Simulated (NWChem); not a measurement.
# B3LYP/6-31G(d) (Cartesian functions) run of CH2Cl2 (dichloromethane)

We compute energy and forces of CH2Cl2 (dichloromethane). 

The calculation is run with NWChem 7.3.0.

1 further run of the same task is left out (set aside as unsound or not needed). Runs told in other sessions of the task aren't counted.

**The experiment to reproduce.**

From NIST CCCBDB, for the gas: dipole moment 1.6 D.

The results are compared with them further down.

**1. The structure to begin with**

CH2Cl2: 5 atoms, total charge 0, spin state singlet. SMILES: `ClCCl`. The coordinates come from a PBE0-D4/def2-TZVP relaxation.

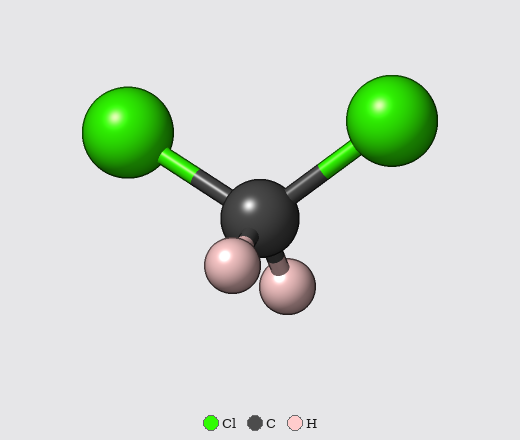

The structure, seen from a chosen angle (chlorine green, carbon dark grey, hydrogen pink).

**2. Energy and forces at B3LYP/6-31G(d) (Cartesian functions)**

input.nw

```
start input
title "CH2Cl2"
memory total 2200 mb
charge 0
geometry units angstrom noautosym nocenter noautoz
Cl       1.630750      -0.338670       0.265360
C       -0.101090      -0.082670       0.062890
Cl      -0.474220       1.284450      -0.984760
H       -0.525010      -0.976700      -0.384090
H       -0.530410       0.113600       1.040610
end
basis cartesian
* library 6-31G*
end
dft
xc b3lyp
mult 1
grid xfine
convergence energy 1e-08
maxiter 100
mulliken
print medium
end
task dft gradient
```

Started as:

```console
$ nwchem input.nw > input.out
```

The log of the run:

```text
Northwest Computational Chemistry Package (NWChem) 7.3.0
             --------------------------------------------------------

           Job information
           ---------------

    nwchem branch   = 7.3.0
    use scalapack   = T
    input           = input.nw
    prefix          = input.
    data base       = ./input.db
    status          = startup
    nproc           =        1

           Memory information
           ------------------

    heap     =     72089596 doubles =      550.0 Mbytes
    stack    =     72089601 doubles =      550.0 Mbytes
    global   =    144179200 doubles =     1100.0 Mbytes (distinct from heap & stack)
    total    =    288358397 doubles =     2200.0 Mbytes
    verify   = yes
    hardfail = no

           Directory information
           ---------------------

  0 permanent = .
  0 scratch   = .

                                NWChem Input Module
                                -------------------

                                      CH2Cl2
                                      ------

 Scaling coordinates for geometry "geometry" by  1.889725989
 (inverse scale =  0.529177249)

                             Geometry "geometry" -> ""
                             -------------------------

 Output coordinates in angstroms (scale by  1.889725989 to convert to a.u.)

  No.       Tag          Charge          X              Y              Z
 ---- ---------------- ---------- -------------- -------------- --------------
    1 Cl                  17.0000     1.63075000    -0.33867000     0.26536000
    2 C                    6.0000    -0.10109000    -0.08267000     0.06289000
    3 Cl                  17.0000    -0.47422000     1.28445000    -0.98476000
    4 H                    1.0000    -0.52501000    -0.97670000    -0.38409000
    5 H                    1.0000    -0.53041000     0.11360000     1.04061000

      Atomic Mass
      -----------

      Cl                34.968850
      C                 12.000000
      H                  1.007825

 Effective nuclear repulsion energy (a.u.)     134.8402216092

            Nuclear Dipole moment (a.u.)
            ----------------------------
        X                 Y               Z
 ---------------- ---------------- ----------------
    34.0132725548    27.8151413875   -21.1572587846

            XYZ format geometry
            -------------------
     5
 geometry
 Cl                    1.63075000    -0.33867000     0.26536000
 C                    -0.10109000    -0.08267000     0.06289000
 Cl                   -0.47422000     1.28445000    -0.98476000
 H                    -0.52501000    -0.97670000    -0.38409000
 H                    -0.53041000     0.11360000     1.04061000

 ==============================================================================
                                internuclear distances
 ------------------------------------------------------------------------------
       center one      |      center two      | atomic units |  angstroms
 ------------------------------------------------------------------------------
    2 C                |   1 Cl               |     3.33032  |     1.76233
    3 Cl               |   2 C                |     3.33032  |     1.76233
    4 H                |   2 C                |     2.05171  |     1.08572
    5 H                |   2 C                |     2.05170  |     1.08571
 ------------------------------------------------------------------------------
                         number of included internuclear distances:          4
 ==============================================================================

 ==============================================================================
                                 internuclear angles
 ------------------------------------------------------------------------------
        center 1       |       center 2       |       center 3       |  degrees
 ------------------------------------------------------------------------------
    1 Cl               |   2 C                |   3 Cl               |   112.90
    1 Cl               |   2 C                |   4 H                |   108.14
    1 Cl               |   2 C                |   5 H                |   108.14
    3 Cl               |   2 C                |   4 H                |   108.14
    3 Cl               |   2 C                |   5 H                |   108.14
    4 H                |   2 C                |   5 H                |   111.42
 ------------------------------------------------------------------------------
                            number of included internuclear angles:          6
 ==============================================================================

 Summary of "ao basis" -> "" (cartesian)
 ------------------------------------------------------------------------------
       Tag                 Description            Shells   Functions and Types
 ---------------- ------------------------------  ------  ---------------------
 *                           6-31G*                   on all atoms

                                 NWChem DFT Module
                                 -----------------

                                      CH2Cl2

                      Basis "ao basis" -> "ao basis" (cartesian)
                      -----
  [basis functions not shown]

[... 18 lines left out ...]
  convergence criterion.
[... 1 line left out ...]
  convergence criterion.
[... 15 lines left out ...]
          Convergence on energy requested:  1.00D-08
          Convergence on density requested:  1.00D-05
          Convergence on gradient requested:  5.00D-04
[... 22 lines left out ...]
          Spatial weights used:  Erf1
[... 1 line left out ...]
          Convergence Information
[... 1 line left out ...]
          Convergence aids based upon iterative change in
          total energy or number of iterations.
[... 55 lines left out ...]
   convergence    iter        energy       DeltaE   RMS-Dens  Diis-err    time
[... 17 lines left out ...]
         Total DFT energy =     -959.695588444077
      One electron energy =    -1591.368409781136
           Coulomb energy =      559.512897251617
    Exchange-Corr. energy =      -62.680297523806
 Nuclear repulsion energy =      134.840221609248
[... 5 lines left out ...]
                       DFT Final Molecular Orbital Analysis
[... 384 lines left out ...]
[... 4 lines of this table left out ...]
              MO Center=  1.0D-01,  8.2D-02, -6.3D-02, r^2= 1.6D+00
   Bfn.  Coefficient  Atom+Function         Bfn.  Coefficient  Atom+Function
  ----- ------------  ---------------      ----- ------------  ---------------
    21      2.327367  2 C  s                 25      2.142393  2 C  s
     6      2.114515  1 Cl s                 40      2.114505  3 Cl s
    34     -1.607021  2 C  dzz               32     -1.567077  2 C  dyy
[... 4 lines of this table left out ...]
              MO Center=  5.7D-01,  4.7D-01, -3.6D-01, r^2= 2.8D+00
   Bfn.  Coefficient  Atom+Function         Bfn.  Coefficient  Atom+Function
  ----- ------------  ---------------      ----- ------------  ---------------
     6      3.869776  1 Cl s                 40     -3.869840  3 Cl s
    14     -1.759969  1 Cl dxx               51      1.755624  3 Cl dyy
    53      1.752654  3 Cl dzz               17     -1.740955  1 Cl dyy
[... 4 lines of this table left out ...]
              MO Center=  3.7D-01,  3.0D-01, -2.3D-01, r^2= 2.4D+00
   Bfn.  Coefficient  Atom+Function         Bfn.  Coefficient  Atom+Function
  ----- ------------  ---------------      ----- ------------  ---------------
     6      3.269462  1 Cl s                 40      3.269392  3 Cl s
    21     -1.643360  2 C  s                 14     -1.504280  1 Cl dxx
    25     -1.489797  2 C  s                 51     -1.477373  3 Cl dyy
    53     -1.458884  3 Cl dzz               17     -1.437646  1 Cl dyy
    19     -1.435622  1 Cl dzz               48     -1.441196  3 Cl dxx

     ---------------------------------------------
      Total Density - Mulliken Population Analysis
     ---------------------------------------------

    Atom       Charge   Shell Charges
 -----------   ------   -------------------------------------------------------
    1 Cl  17    17.01   2.00  1.99  5.97  1.47  3.60  0.53  1.47 -0.02
    2 C    6     6.45   1.99  0.69  2.01  0.72  0.98  0.05
    3 Cl  17    17.01   2.00  1.99  5.97  1.47  3.60  0.53  1.47 -0.02
    4 H    1     0.76   0.53  0.23
    5 H    1     0.76   0.53  0.23

     -------------------------------------------
      Total Density - Lowdin Population Analysis
     -------------------------------------------

    Atom       Charge   Shell Charges
 -----------   ------   -------------------------------------------------------
    1 Cl  17    17.01   2.00  1.98  5.91  0.66  3.35  0.46  1.86  0.78
    2 C    6     6.36   1.98  0.38  1.83  0.35  1.30  0.52
    3 Cl  17    17.00   2.00  1.98  5.91  0.66  3.35  0.46  1.86  0.78
    4 H    1     0.82   0.50  0.32
    5 H    1     0.82   0.50  0.32

 center of mass
 --------------
 x =   0.85908232 y =   0.70253461 z =  -0.53437503

 moments of inertia (a.u.)
 ------------------
         293.198150198584         193.712781163939        -149.362010171787
         193.712781163939         411.170471435059         136.104785586183
        -149.362010171787         136.104785586183         483.336013428615

     Multipole analysis of the density
     ---------------------------------

     L   x y z        total         alpha         beta         nuclear
     -   - - -        -----         -----         ----         -------
     0   0 0 0     -0.000000    -21.000000    -21.000000     42.000000

     1   1 0 0     -0.495662    -17.254467    -17.254467     34.013273
[... 8 lines of this table left out ...]
     2   0 0 2    -23.610859    -45.618024    -45.618024     67.625189

            General Information
            -------------------
          SCF calculation type: DFT
          Wavefunction type:  closed shell.
          No. of atoms     :     5
          No. of electrons :    42
           Alpha electrons :    21
            Beta electrons :    21
          Charge           :     0
          Spin multiplicity:     1
          Use of symmetry is: off; symmetry adaption is: off
          Maximum number of iterations: 100
          AO basis - number of functions:    57
                     number of shells:    26
          Convergence on energy requested:  1.00D-08
          Convergence on density requested:  1.00D-05
          Convergence on gradient requested:  5.00D-04

              XC Information
              --------------
                         B3LYP Method XC Potential
                     Hartree-Fock (Exact) Exchange  0.200
                        Slater Exchange Functional  0.800 local
                    Becke 1988 Exchange Functional  0.720 non-local
              Lee-Yang-Parr Correlation Functional  0.810
                  VWN I RPA Correlation Functional  0.190 local

             Grid Information
             ----------------
          Grid used for XC integration:  xfine
          Radial quadrature: Mura-Knowles
          Angular quadrature: Lebedev.
          Tag              B.-S. Rad. Rad. Pts. Rad. Cut. Ang. Pts.
          ---              ---------- --------- --------- ---------
          Cl                  1.00      125          10.0      1454
          C                   0.70      100           7.0      1454
          H                   0.35      100           8.0      1202
          Grid pruning is: on
          Number of quadrature shells:   550
          Spatial weights used:  Erf1

          Convergence Information
          -----------------------
          Convergence aids based upon iterative change in
          total energy or number of iterations.
          Levelshifting, if invoked, occurs when the
          HOMO/LUMO gap drops below (HL_TOL):  1.00D-02
          DIIS, if invoked, will attempt to extrapolate
          using up to (NFOCK): 10 stored Fock matrices.

                    Damping( 0%)  Levelshifting(0.5)       DIIS
                  --------------- ------------------- ---------------
          dE  on:    start            ASAP                start
          dE off:    2 iters        100 iters           100 iters

      Screening Tolerance Information
      -------------------------------
          Density screening/tol_rho:  1.00D-11
          AO Gaussian exp screening on grid/accAOfunc:  18
          CD Gaussian exp screening on grid/accCDfunc:  20
          XC Gaussian exp screening on grid/accXCfunc:  20
          Schwarz screening/accCoul:  1.00D-09

                            NWChem DFT Gradient Module
                            --------------------------

                                      CH2Cl2

  charge          =   0.00
  wavefunction    = closed shell

                         DFT ENERGY GRADIENTS

    atom               coordinates                        gradient
                 x          y          z           x          y          z
   1 Cl      3.081671  -0.639994   0.501458   -0.013490   0.003048  -0.002384
   2 C      -0.191032  -0.156224   0.118845    0.006318   0.005168  -0.003925
   3 Cl     -0.896146   2.427259  -1.860927    0.004233  -0.010617   0.008141
   4 H      -0.992125  -1.845695  -0.725825    0.001466   0.001713  -0.000244
   5 H      -1.002330   0.214673   1.966468    0.001473   0.000688  -0.001587

                 ----------------------------------------
                 |  Time  |  1-e(secs)   |  2-e(secs)   |
                 ----------------------------------------
                 |  CPU   |       0.00   |       1.20   |
                 ----------------------------------------
                 |  WALL  |       0.00   |       1.20   |
                 ----------------------------------------

 Task  times  cpu:       12.4s     wall:       12.4s
 Total times  cpu:       12.4s     wall:       12.4s
```

It took 13 s on 1 thread of Intel Xeon at 2.60GHz (Ice Lake), shared host; peak memory 0.13 GiB.

**3. Results**

At B3LYP/6-31G* (Cartesian functions):

```
                quantity          value
            total energy  -959.69559 Eh
           dipole moment         1.81 D
             HOMO energy       -8.38 eV
             LUMO energy       -0.13 eV
           HOMO–LUMO gap        8.25 eV
largest force on an atom     0.722 eV/Å
```

The largest force is 0.72 eV/Å: the shape isn't a stationary point for this species at this level. The measured dipole moment is 1.60 D (NIST CCCBDB); the computed value is 0.21 D (13 %) too high.
